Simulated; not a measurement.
# MgZr2: substituted relatives

Method: DFT PBE, scalar-relativistic, plane waves, PAW.

### 1 The structure to begin with

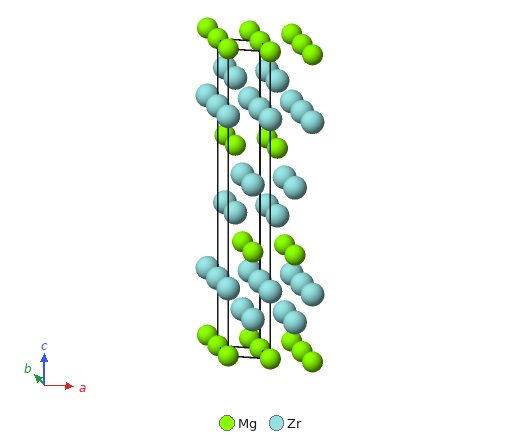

Start, viewed slightly off an axis; magnesium green, zirconium light teal. 2×2×1 cells are drawn. Atoms on the faces are drawn again on the opposite ones. The cell drawn here is the conventional one, which holds 3 of the cells typed in the input.

Coordinates:

```cif
data_structure
_symmetry_space_group_name_H-M 'R-3m:H'
_symmetry_Int_Tables_number 166
_cell_length_a 3.2330
_cell_length_b 3.2330
_cell_length_c 23.3295
_cell_angle_alpha 90.000
_cell_angle_beta 90.000
_cell_angle_gamma 120.000
_cell_volume 211.18
loop_
_atom_site_label
_atom_site_type_symbol
_atom_site_symmetry_multiplicity
_atom_site_Wyckoff_symbol
_atom_site_fract_x
_atom_site_fract_y
_atom_site_fract_z
_atom_site_occupancy
Mg1 Mg 3 a 0.00000 0.00000 0.00000 1
Zr1 Zr 6 c 0.33333 0.66667 0.88609 1
```

It goes back to a database entry, which need not be the stable form.

It is the result of an earlier relaxation at this level (volume 23.46 Å³/atom; gap on the mesh: none (metal)).

### 2 Swap Mg → Fe

Zr2Fe starts from the relaxed positions of MgZr2, with all lengths scaled by 0.987 from the atoms' radii. Atoms that may carry a moment start with parallel spins.

### 3 Probe: one point on a coarse mesh (Zr2Fe)

input.yaml

```yaml
crystal:
  lattice:
    - [1.5959274584, 0.9214091477, 7.6774313392]
    - [-1.5959274584, 0.9214091477, 7.6774313392]
    - [0.0, -1.8428182954, 7.6774313392]
  atoms:
    - { symbol: Fe, position: [0.0, 0.0, 0.0], spin: 4.0 }
    - { symbol: Zr, position: [0.21942677, 0.21942677, 0.21942677] }
    - { symbol: Zr, position: [0.78057323, 0.78057323, 0.78057323] }
basis:
  ecutwfc: 420
kpoints:
  mp_grid: { grid: [6, 6, 6] }
hamiltonian:
  xc: pbe
scf:
  occupations: { method: gaussian, width: 0.1 }
  lower_state_search: "off"
output:
  forces: true
  stress: true
  eigenvalues: true
  populations: true
magnetization:
  spin_polarized: true
```

The run is started by

```
$ dft run input.yaml --threads 1 --pin off --max-ram 1331MiB --backend cpu --events-out ev --progress --plain --runs-dir out
```

Q: Estimate wall time and peak memory on 1 thread of an x86-64 CPU, shared host.

About 4.5 s, with a peak of 0.45 GiB.
